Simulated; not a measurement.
# HfH4O4: a spread of methods and bases

How do the results and run time of HfH4O4 respond when the settings are drawn wide?

Method: the settings change from run to run; program: unnamed code, Gaussian basis.

1 further run of the same task is left out (for a known fault of the program). Runs told in other sessions of the task aren't counted.

### Step 1. The geometry

The geometry comes from an earlier relaxation with PBE0-D4 in a triple-zeta def2 set; it is a stationary point, not always the lowest conformer. Hf takes a core potential in def2 sets; no spin-orbit term is included.

9 atoms, charge 0, spin multiplicity 1.

Atoms are counted from 1 here; the program's logs count them from 0.

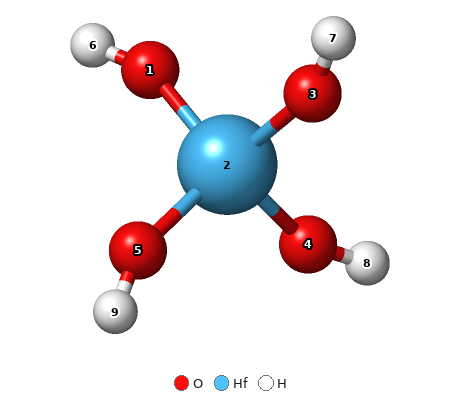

The structure; oxygen red, hafnium blue, hydrogen white; atoms are numbered from 1 in the order of the file.

### Step 2. r2SCAN0/def2-TZVPD

Options: coordinates scaled by 1.12.

Input file in.yaml:

```yaml
crystal:
  periodic: [false, false, false]
  atoms:
    - {symbol: O, position_ang: [-0.606399, 0.912945, -1.869522]}
    - {symbol: Hf, position_ang: [-0.000021, 0.000043, -0.000017]}
    - {symbol: O, position_ang: [2.124417, -0.422911, -0.063628]}
    - {symbol: O, position_ang: [-1.091162, -1.848202, 0.299379]}
    - {symbol: O, position_ang: [-0.426946, 1.358282, 1.633714]}
    - {symbol: H, position_ang: [-1.147673, 1.590108, -2.488184]}
    - {symbol: H, position_ang: [3.125388, -0.314339, -0.410816]}
    - {symbol: H, position_ang: [-1.234605, -2.903426, 0.284618]}
    - {symbol: H, position_ang: [-0.742988, 1.627498, 2.614468]}
basis:
  gaussian: {orbitals: def2-TZVPD}
hamiltonian: {xc: {name: r2SCAN0}}
output: {forces: true}
```

Run with:

```sh
dft run in.yaml --threads 4 --pin off --events-out ev --progress --plain --max-ram 10444MiB
```

Output, shortened:

```text
Functional definition: r2SCAN0
  name "r2SCAN0"
  cite "Bursch, Neugebauer, Ehlert & Grimme, J. Chem. Phys. 156, 134105 (2022) doi:10.1063/5.0086040"
  cite "Furness, Kaplan, Ning, Perdew & Sun, J. Phys. Chem. Lett. 11, 8208 (2020) doi:10.1021/acs.jpclett.0c02405"
  cite "Furness, Kaplan, Ning, Perdew & Sun, J. Phys. Chem. Lett. 11, 9248 (2020) doi:10.1021/acs.jpclett.0c03077"
  parent r2scan
[...]
1379 factors; their error is unknown
[...]
mean field -9561.62165020 eV, -351.3831145448 hartree, gradient 3.2e-5 eV, S^2 0.000000; 0 other end points of the search recorded, 0 dependent functions left out
[...]
reference -9561.62167135 eV, -351.3831153223 hartree; 24, 24 occupied and 215, 215 virtual orbitals, 1379 factors
Total energy: -9561.62167135 eV, -351.3831153223 hartree
Atom 0 at    -0.606399     0.912945    -1.869522 Å, force    -0.869734     0.843432     0.883537 eV/Å
Atom 1 at    -0.000021     0.000043    -0.000017 Å, force     0.000346    -0.000047     0.000231 eV/Å
Atom 2 at     2.124417    -0.422911    -0.063628 Å, force     0.008038     1.043445    -1.078707 eV/Å
Atom 3 at    -1.091162    -1.848202     0.299379 Å, force     1.255259    -0.633860    -0.527190 eV/Å
Atom 4 at    -0.426946     1.358282     1.633714 Å, force    -0.392995    -1.254166     0.722312 eV/Å
Atom 5 at    -1.147673     1.590108    -2.488184 Å, force     2.196248    -2.798664     2.878885 eV/Å
Atom 6 at     3.125388    -0.314339    -0.410816 Å, force    -4.376725    -0.269555     1.309281 eV/Å
Atom 7 at    -1.234605    -2.903426     0.284618 Å, force     0.872077     4.492391    -0.040339 eV/Å
Atom 8 at    -0.742988     1.627498     2.614468 Å, force     1.307485    -1.422976    -4.148010 eV/Å
Dipole moment:     0.000077    -0.000049     0.000032 e Å
```

Wall time 6.5 s (4 threads of Arm Neoverse V1, shared host); peak memory 0.69 GiB.

Largest force 4.576 eV/Å, dipole 0.00 D.

### Step 3. revPBE/def2-TZVPP

Set apart from the defaults: multiplicity 3.

Input file in.yaml:

```yaml
crystal:
  periodic: [false, false, false]
  atoms:
    - {symbol: O, position_ang: [-0.541427, 0.815130, -1.669216]}
    - {symbol: Hf, position_ang: [-0.000018, 0.000039, -0.000016]}
    - {symbol: O, position_ang: [1.896801, -0.377599, -0.056811]}
    - {symbol: O, position_ang: [-0.974251, -1.650181, 0.267303]}
    - {symbol: O, position_ang: [-0.381202, 1.212752, 1.458673]}
    - {symbol: H, position_ang: [-1.024708, 1.419740, -2.221593]}
    - {symbol: H, position_ang: [2.790525, -0.280660, -0.366800]}
    - {symbol: H, position_ang: [-1.102326, -2.592345, 0.254123]}
    - {symbol: H, position_ang: [-0.663382, 1.453123, 2.334347]}
basis:
  gaussian: {orbitals: def2-TZVPP}
magnetization: {spin_polarized: true, initial_magnetization: 2}
hamiltonian: {xc: {name: revPBE}}
```

The command is unchanged.

Output, shortened:

```text
Functional definition: revPBE
  name "revPBE"
  cite "Zhang & Yang, Phys. Rev. Lett. 80, 890 (1998) doi:10.1103/PhysRevLett.80.890"
  cite "Perdew, Burke & Ernzerhof, Phys. Rev. Lett. 77, 3865 (1996) doi:10.1103/PhysRevLett.77.3865"
[...]
1198 factors; their error is unknown
[...]
mean field -9563.62861115 eV, -351.4568689995 hartree, gradient 3.0e-6 eV, S^2 2.002731; 20 other end points of the search recorded, 0 dependent functions left out
reference -9563.62870070 eV, -351.4568722905 hartree; 25, 23 occupied and 211, 213 virtual orbitals, 1198 factors
Total energy: -9563.62870070 eV, -351.4568722905 hartree
```

Wall time 48 s (4 threads of Arm Neoverse V1, shared host); peak memory 0.73 GiB.

⟨S²⟩ 2.003.

### Step 4. BLYP/def2-mTZVPP

Options: unrestricted orbitals.

in.yaml, as its differences from that of step 3:

```diff
@@ -13,4 +13,4 @@
 basis:
-  gaussian: {orbitals: def2-TZVPP}
-magnetization: {spin_polarized: true, initial_magnetization: 2}
-hamiltonian: {xc: {name: revPBE}}
+  gaussian: {orbitals: def2-mTZVPP}
+magnetization: {spin_polarized: true, initial_magnetization: 0}
+hamiltonian: {xc: {name: BLYP}}
```

Same command.

Output:

```text
Functional definition: BLYP
  name "BLYP"
  cite "Becke, Phys. Rev. A 38, 3098 (1988) doi:10.1103/PhysRevA.38.3098"
  cite "Lee, Yang & Parr, Phys. Rev. B 37, 785 (1988) doi:10.1103/PhysRevB.37.785"
  parameter beta = 0.0042
  parameter a = 0.04918
  parameter b = 0.132
  parameter c = 0.2533
  parameter d = 0.349
  exchange = b88_x(beta = beta)
  correlation = lyp_c(a = a, b = b, c = c, d = d)
1164 factors; their error is unknown
mean field evaluation 1: about -9539.7149 eV, gradient 9.6e1 eV
mean field evaluation 2: about -9328.6443 eV, gradient 2.3e2 eV
mean field evaluation 4: about -9566.8014 eV, gradient 2.2e1 eV
mean field evaluation 8: about -9568.7261 eV, gradient 1.8e-1 eV
mean field evaluation 16: about -9568.7205 eV, gradient 2.6e-4 eV
mean field -9568.72048024 eV, -351.6439917371 hartree, gradient 2.4e-5 eV, S^2 0.000000; 0 other end points of the search recorded, 0 dependent functions left out
reference -9568.72082715 eV, -351.6440044857 hartree; 24, 24 occupied and 128, 128 virtual orbitals, 1164 factors
Total energy: -9568.72082715 eV, -351.6440044857 hartree
```

Run time: 2.3 s. Hardware: 4 threads of Arm Neoverse V1, shared host.

⟨S²⟩ 0.000.

### Step 5. revPBE/ANO-RCC-VTZP

Options: multiplicity 3, coordinates scaled by 0.96, D4 dispersion.

Input file in.yaml:

```yaml
crystal:
  periodic: [false, false, false]
  atoms:
    - {symbol: O, position_ang: [-0.519770, 0.782525, -1.602448]}
    - {symbol: Hf, position_ang: [-0.000018, 0.000037, -0.000015]}
    - {symbol: O, position_ang: [1.820929, -0.362495, -0.054539]}
    - {symbol: O, position_ang: [-0.935281, -1.584173, 0.256610]}
    - {symbol: O, position_ang: [-0.365954, 1.164242, 1.400327]}
    - {symbol: H, position_ang: [-0.983720, 1.362950, -2.132729]}
    - {symbol: H, position_ang: [2.678904, -0.269433, -0.352128]}
    - {symbol: H, position_ang: [-1.058233, -2.488651, 0.243958]}
    - {symbol: H, position_ang: [-0.636847, 1.394999, 2.240973]}
basis:
  gaussian: {orbitals: ANO-RCC-VTZP}
magnetization: {spin_polarized: true, initial_magnetization: 2}
hamiltonian: {xc: {name: revPBE}, dispersion: d4}
output: {forces: true}
```

Same command.

Output, shortened:

```text
Functional definition: revPBE
  name "revPBE"
  cite "Zhang & Yang, Phys. Rev. Lett. 80, 890 (1998) doi:10.1103/PhysRevLett.80.890"
  cite "Perdew, Burke & Ernzerhof, Phys. Rev. Lett. 77, 3865 (1996) doi:10.1103/PhysRevLett.77.3865"
[...]
2043 factors; their error is unknown
[...]
mean field -418625.38104188 eV, -15384.1989988143 hartree, gradient 3.2e-6 eV, S^2 2.002971; 19 other end points of the search recorded, 0 dependent functions left out
[...]
reference -418625.38111691 eV, -15384.1990015715 hartree; 55, 53 occupied and 225, 227 virtual orbitals, 2043 factors
Total energy: -418625.78732507 eV, -15384.2139294463 hartree
Relativity: scalar
Atom 0 at    -0.519770     0.782525    -1.602448 Å, force     0.929628    -1.106757    -0.576902 eV/Å
Atom 1 at    -0.000018     0.000037    -0.000015 Å, force     0.211554     0.115945     0.194407 eV/Å
Atom 2 at     1.820929    -0.362495    -0.054539 Å, force    -0.470620    -0.869039     0.926335 eV/Å
Atom 3 at    -0.935281    -1.584173     0.256610 Å, force    -1.131736     0.998068     0.391062 eV/Å
Atom 4 at    -0.365954     1.164242     1.400327 Å, force     0.385394     0.820606    -1.005890 eV/Å
Atom 5 at    -0.983720     1.362950    -2.132729 Å, force    -1.813027     2.319206    -2.147185 eV/Å
Atom 6 at     2.678904    -0.269433    -0.352128 Å, force     3.448400     0.340865    -1.120193 eV/Å
Atom 7 at    -1.058233    -2.488651     0.243958 Å, force    -0.518686    -3.606318    -0.009885 eV/Å
Atom 8 at    -0.636847     1.394999     2.240973 Å, force    -1.040908     0.987424     3.348249 eV/Å
Dipole moment:     0.004172     0.002393     0.003692 e Å
```

It took 3.2 min on 4 threads of Arm Neoverse V1, shared host; peak memory 2.1 GiB.

Largest force 3.644 eV/Å, dipole 0.03 D, ⟨S²⟩ 2.003.

### Step 6. wB97M-V/def2-SVP

Options: multiplicity 3.

Input file in.yaml:

```yaml
crystal:
  periodic: [false, false, false]
  atoms:
    - {symbol: O, position_ang: [-0.541427, 0.815130, -1.669216]}
    - {symbol: Hf, position_ang: [-0.000018, 0.000039, -0.000016]}
    - {symbol: O, position_ang: [1.896801, -0.377599, -0.056811]}
    - {symbol: O, position_ang: [-0.974251, -1.650181, 0.267303]}
    - {symbol: O, position_ang: [-0.381202, 1.212752, 1.458673]}
    - {symbol: H, position_ang: [-1.024708, 1.419740, -2.221593]}
    - {symbol: H, position_ang: [2.790525, -0.280660, -0.366800]}
    - {symbol: H, position_ang: [-1.102326, -2.592345, 0.254123]}
    - {symbol: H, position_ang: [-0.663382, 1.453123, 2.334347]}
basis:
  gaussian: {orbitals: def2-SVP}
magnetization: {spin_polarized: true, initial_magnetization: 2}
hamiltonian: {xc: {name: wB97M-V}}
output: {forces: true}
```

The command is unchanged.

Output:

```text
Functional definition: wB97M-V
  name "wB97M-V"
  cite "Mardirossian & Head-Gordon, J. Chem. Phys. 144, 214110 (2016) doi:10.1063/1.4952647"
  cite "Becke, J. Chem. Phys. 107, 8554 (1997) doi:10.1063/1.475007"
  cite "Vydrov & Van Voorhis, J. Chem. Phys. 133, 244103 (2010) doi:10.1063/1.3521275"
  # Of w^i u^j: cxij and so on, Table III.
  parameter omega = 0.3/bohr
  parameter cx = 0.15
  parameter cx01 = 1.007
  parameter cx10 = 0.259
  parameter css00 = 0.443
  parameter css04 = -1.437
  parameter css10 = -4.535
  parameter css20 = -3.390
  parameter css43 = 4.278
  parameter cos00 = 1.000
  parameter cos10 = 1.358
  parameter cos20 = 2.924
  parameter cos21 = -8.812
  parameter cos60 = -1.390
  parameter cos61 = 9.142
  parameter b = 6.0
  parameter c = 0.01
  gx(w, u) = 1 - cx + cx01*u + cx10*w
  gss(w, u) = css00 + css04*u^4 + css10*w + css20*w^2 + css43*w^4*u^3
  gos(w, u) = cos00 + cos10*w + (cos20 + cos21*u)*w^2 + (cos60 + cos61*u)*w^6
  exchange = spin_sum(e_x_unif_sr(omega)*gx(b97_w, b97_u_x)) + cx*exact_x_sr(omega) + exact_x_lr(omega)
  correlation = spin_sum(e_c_pw_mod_same_spin*gss(b97_w, b97_u_same))
      + integral(e_c_pw_mod_opposite_spin*gos(b97_w_opposite, b97_u_opposite)) + vv10(b, c)
1048 factors; integrals over basis functions are off by at most 8.7e-4 eV
254 factors; integrals over basis functions are off by at most 1.4e-5 eV
mean field evaluation 1: about -9537.0554 eV, gradient 5.4e1 eV
mean field evaluation 2: about -9532.1431 eV, gradient 6.7e1 eV
mean field evaluation 4: about -9547.7863 eV, gradient 3.0e0 eV
mean field evaluation 8: about -9547.9858 eV, gradient 5.1e-1 eV
mean field evaluation 16: about -9548.0434 eV, gradient 1.4e-1 eV
mean field evaluation 32: about -9548.1688 eV, gradient 4.5e-2 eV
mean field -9548.16883776 eV, -350.8887328063 hartree, gradient 6.7e-6 eV, S^2 2.006636; 6 other end points of the search recorded, 0 dependent functions left out
the calculation of the forces begins
reference -9548.16891328 eV, -350.8887355816 hartree; 25, 23 occupied and 83, 85 virtual orbitals, 1048 factors
Total energy: -9548.16891328 eV, -350.8887355816 hartree
Atom 0 at    -0.541427     0.815130    -1.669216 Å, force     0.851139    -0.594620    -1.669329 eV/Å
Atom 1 at    -0.000018     0.000039    -0.000016 Å, force     1.758307    -2.235950     4.843594 eV/Å
Atom 2 at     1.896801    -0.377599    -0.056811 Å, force    -0.847364     0.085447    -0.000227 eV/Å
Atom 3 at    -0.974251    -1.650181     0.267303 Å, force     0.115891     0.752840    -0.344351 eV/Å
Atom 4 at    -0.381202     1.212752     1.458673 Å, force     0.181293    -0.311435    -0.790879 eV/Å
Atom 5 at    -1.024708     1.419740    -2.221593 Å, force    -2.293967     2.654342    -2.450728 eV/Å
Atom 6 at     2.790525    -0.280660    -0.366800 Å, force     0.438062    -0.008460    -0.070889 eV/Å
Atom 7 at    -1.102326    -2.592345     0.254123 Å, force    -0.056609    -0.554485     0.072944 eV/Å
Atom 8 at    -0.663382     1.453123     2.334347 Å, force    -0.146751     0.212319     0.409865 eV/Å
Dipole moment:     0.193003    -0.349907     0.324284 e Å
```

It took 32 s on 4 threads of Arm Neoverse V1, shared host; peak memory 0.63 GiB.

Largest force 5.617 eV/Å, dipole 2.47 D, ⟨S²⟩ 2.007.

### Step 7. CAM-B3LYP/def2-TZVPD

Set apart from the defaults: D4 dispersion.

in.yaml, as its differences from that of step 6:

```diff
@@ -13,5 +13,4 @@
 basis:
-  gaussian: {orbitals: def2-SVP}
-magnetization: {spin_polarized: true, initial_magnetization: 2}
-hamiltonian: {xc: {name: wB97M-V}}
+  gaussian: {orbitals: def2-TZVPD}
+hamiltonian: {xc: {name: CAM-B3LYP}, dispersion: d4}
 output: {forces: true}
```

The command is unchanged.

Output, shortened:

```text
Functional definition: CAM-B3LYP
  name "CAM-B3LYP"
  cite "Yanai, Tew & Handy, Chem. Phys. Lett. 393, 51 (2004) doi:10.1016/j.cplett.2004.06.011"
  cite "Iikura, Tsuneda, Yanai & Hirao, J. Chem. Phys. 115, 3540 (2001) doi:10.1063/1.1383587"
  cite "Becke, Phys. Rev. A 38, 3098 (1988) doi:10.1103/PhysRevA.38.3098"
  cite "Lee, Yang & Parr, Phys. Rev. B 37, 785 (1988) doi:10.1103/PhysRevB.37.785"
  cite "Vosko, Wilk & Nusair, Can. J. Phys. 58, 1200 (1980) doi:10.1139/p80-159"
[...]
  # Exact exchange under (alpha + beta erf(omega r))/r, Becke's under what is left of 1/r.
[...]
1345 factors; their error is unknown
483 factors; integrals over basis functions are off by at most 1.1e-5 eV
[...]
mean field -9567.75064555 eV, -351.6083509695 hartree, gradient 6.3e-5 eV, S^2 0.000000; 0 other end points of the search recorded, 0 dependent functions left out
[...]
Total energy: -9567.88156686 eV, -351.6131622391 hartree
Atom 0 at    -0.541427     0.815130    -1.669216 Å, force    -0.020079     0.029693    -0.052607 eV/Å
Atom 1 at    -0.000018     0.000039    -0.000016 Å, force     0.000287    -0.000043     0.000180 eV/Å
Atom 2 at     1.896801    -0.377599    -0.056811 Å, force     0.062448    -0.009834    -0.005313 eV/Å
Atom 3 at    -0.974251    -1.650181     0.267303 Å, force    -0.028539    -0.056523     0.007777 eV/Å
Atom 4 at    -0.381202     1.212752     1.458673 Å, force    -0.014087     0.036306     0.049292 eV/Å
Atom 5 at    -1.024708     1.419740    -2.221593 Å, force    -0.039390     0.055288    -0.090699 eV/Å
Atom 6 at     2.790525    -0.280660    -0.366800 Å, force     0.111990    -0.013230    -0.012712 eV/Å
Atom 7 at    -1.102326    -2.592345     0.254123 Å, force    -0.046565    -0.102477     0.011200 eV/Å
Atom 8 at    -0.663382     1.453123     2.334347 Å, force    -0.026066     0.060821     0.092883 eV/Å
Dipole moment:     0.000074    -0.000042     0.000032 e Å
```

It took 5 s on 4 threads of Arm Neoverse V1, shared host; peak memory 0.82 GiB.

Largest force 0.114 eV/Å, dipole 0.00 D.

### Step 8. PBE/def2-SVP

This run has unrestricted orbitals.

in.yaml, as its differences from that of step 7:

```diff
@@ -13,4 +13,4 @@
 basis:
-  gaussian: {orbitals: def2-TZVPD}
-hamiltonian: {xc: {name: CAM-B3LYP}, dispersion: d4}
-output: {forces: true}
+  gaussian: {orbitals: def2-SVP}
+magnetization: {spin_polarized: true, initial_magnetization: 0}
+hamiltonian: {xc: {name: PBE}}
```

Same command.

Output:

```text
Functional definition: PBE
  name "PBE"
  cite "Perdew, Burke & Ernzerhof, Phys. Rev. Lett. 77, 3865 (1996) doi:10.1103/PhysRevLett.77.3865"
  parent pbe
  parameter kappa = 0.804
  parameter beta = 0.06672455060314922
  exchange = pbe_x(kappa = kappa, mu = beta*pi^2/3)
  correlation = pbe_c(beta = beta)
1118 factors; their error is unknown
mean field evaluation 1: about -9529.3622 eV, gradient 8.2e1 eV
mean field evaluation 2: about -9397.2017 eV, gradient 1.9e2 eV
mean field evaluation 4: about -9552.2217 eV, gradient 8.7e0 eV
mean field evaluation 8: about -9552.6086 eV, gradient 7.1e-2 eV
mean field evaluation 16: about -9552.5423 eV, gradient 2.3e-5 eV
mean field -9552.54225479 eV, -351.0494529180 hartree, gradient 2.3e-5 eV, S^2 0.000000; 0 other end points of the search recorded, 0 dependent functions left out
reference -9552.54233336 eV, -351.0494558052 hartree; 24, 24 occupied and 84, 84 virtual orbitals, 1118 factors
Total energy: -9552.54233336 eV, -351.0494558052 hartree
```

Wall time 1.6 s (4 threads of Arm Neoverse V1, shared host).

⟨S²⟩ 0.000.

### Step 9. The runs in one table

```tsv
level	charge	multiplicity	geometry	functions	energy (eV)	time
r2SCAN0/def2-TZVPD	0	1	scaled	239	-9561.622	6.5 s
revPBE/def2-TZVPP	0	3	relaxed	236	-9563.629	48 s
BLYP/def2-mTZVPP	0	1	relaxed	152	-9568.721	2.3 s
revPBE/ANO-RCC-VTZP	0	3	scaled	280	-418625.787	3.2 min
wB97M-V/def2-SVP	0	3	relaxed	108	-9548.169	32 s
CAM-B3LYP/def2-TZVPD	0	1	relaxed	239	-9567.882	5 s
PBE/def2-SVP	0	1	relaxed	108	-9552.542	1.6 s
```

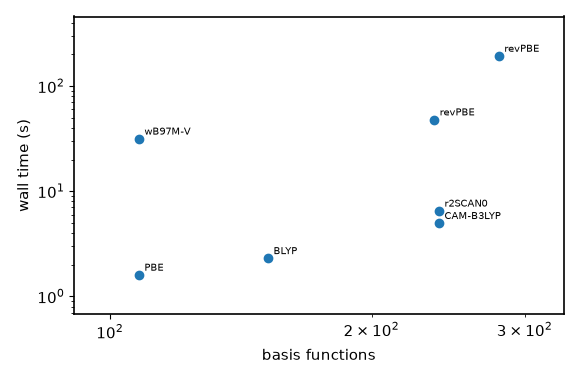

Wall time against the number of basis functions (shared host).

### Step 10. Outcome

| quantity | value |
| --- | --- |
| runs | 7 |
| quickest | PBE/def2-SVP, 1.6 s |
| slowest | revPBE/ANO-RCC-VTZP, 3.2 min |
| spread of total energies, same state and geometry | 16.2 eV |

In words: Run time spans a factor of 121, from PBE/def2-SVP to revPBE/ANO-RCC-VTZP. The jobs differ in tasks and options as well as level. Total energies at one charge and spin differ by 16 eV between levels, so only differences within one level mean anything. At the PBE0-D4/def2-TZVP geometry and in the same state, the sound runs without point charges leave forces up to 0.11 eV/Å (CAM-B3LYP/def2-TZVPD), against 4.6 eV/Å where the atoms were moved.
